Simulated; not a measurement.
## Single-point calculation of B2SiHClOF2

The run: single-point calculation of B2SiHClOF2, multiplicity 5, SMILES FB(Cl)B1O[SiH]1F. Method and program: UKS BLYP-d4/aug-cc-pVTZ.

Some settings of this run were made unusual or wrong on purpose. The geometry comes from this level: PBE0-D4/def2-TZVP.

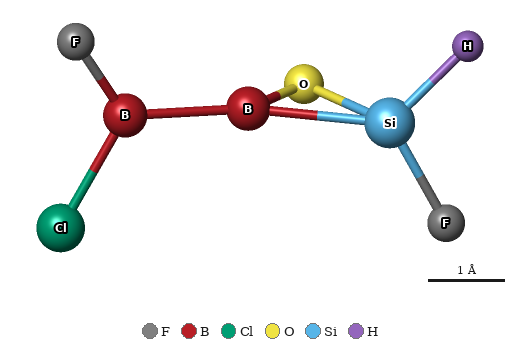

The structure as given in the input (ball-and-stick view, seen at a tilt).

## The input
```yaml
crystal:
  periodic: [false, false, false]
  atoms:
    - {symbol: F, position_ang: [-1.982557, -1.835142, 0.967676]}
    - {symbol: B, position_ang: [-0.859397, -1.650772, 0.305676]}
    - {symbol: Cl, position_ang: [0.072158, -3.066175, -0.140870]}
    - {symbol: B, position_ang: [-0.239462, -0.127032, -0.038043]}
    - {symbol: O, position_ang: [-0.282357, 0.736383, -1.086416]}
    - {symbol: Si, position_ang: [0.773717, 1.471142, 0.044843]}
    - {symbol: F, position_ang: [2.265707, 1.574795, -0.493386]}
    - {symbol: H, position_ang: [0.344391, 2.839603, 0.384721]}
basis:
  gaussian: {orbitals: aug-cc-pVTZ}
magnetization: {spin_polarized: true, initial_magnetization: 4}
hamiltonian: {xc: {name: BLYP}, dispersion: d4}
accuracy: high
```

Run as:
```bash
dft run in.yaml --threads 4 --pin off --events-out ev --progress --plain --max-ram 10444MiB
```

## Log
```
Functional definition: BLYP
  name "BLYP"
  cite "Becke, Phys. Rev. A 38, 3098 (1988) doi:10.1103/PhysRevA.38.3098"
  cite "Lee, Yang & Parr, Phys. Rev. B 37, 785 (1988) doi:10.1103/PhysRevB.37.785"
  parameter beta = 0.0042
  parameter a = 0.04918
  parameter b = 0.132
  parameter c = 0.2533
  parameter d = 0.349
  exchange = b88_x(beta = beta)
  correlation = lyp_c(a = a, b = b, c = c, d = d)
5293 factors; integrals over basis functions are off by at most 3.6e-9 eV
mean field evaluation 1: about -29216.3449 eV, gradient 7.6e1 eV
mean field evaluation 2: about -28488.4661 eV, gradient 2.7e2 eV
mean field evaluation 4: about -29202.0883 eV, gradient 8.7e1 eV
mean field evaluation 8: about -29249.4198 eV, gradient 4.6e0 eV
mean field evaluation 16: about -29249.5715 eV, gradient 9.2e-3 eV
mean field evaluation 32: about -29249.5715 eV, gradient 1.8e-7 eV
mean field evaluation 64: about -29247.1347 eV, gradient 3.5e0 eV
mean field -29249.57154920 eV, -1074.9019283613 hartree, gradient 5.3e-8 eV, S^2 6.005580; 6 other end points of the search recorded, 0 dependent functions left out
reference -29249.57161560 eV, -1074.9019308018 hartree; 36, 32 occupied and 317, 321 virtual orbitals, 5293 factors
Total energy: -29250.01728605 eV, -1074.9183088885 hartree
```

## What the run reported

```json
{"quantity": "outcome", "value": "converged"}
{"quantity": "total energy", "value": "−29250.0173 eV"}
{"quantity": "mean-field energy", "value": "−29249.5716 eV"}
{"quantity": "dispersion energy", "value": "−0.4457 eV"}
{"quantity": "⟨S²⟩", "value": "6.006"}
{"quantity": "SCF solution under orbital rotations", "value": "stable"}
{"quantity": "hardware", "value": "4 threads of Arm Neoverse V1, 23 GiB of memory available, shared host"}
{"quantity": "wall time", "value": "74 s (CPU time 4.3 min)"}
{"quantity": "peak memory", "value": "4.3 GiB"}
```

This input holds a deliberate fault: spin. The program still converged, but the numbers can't be taken as results for the intended system.
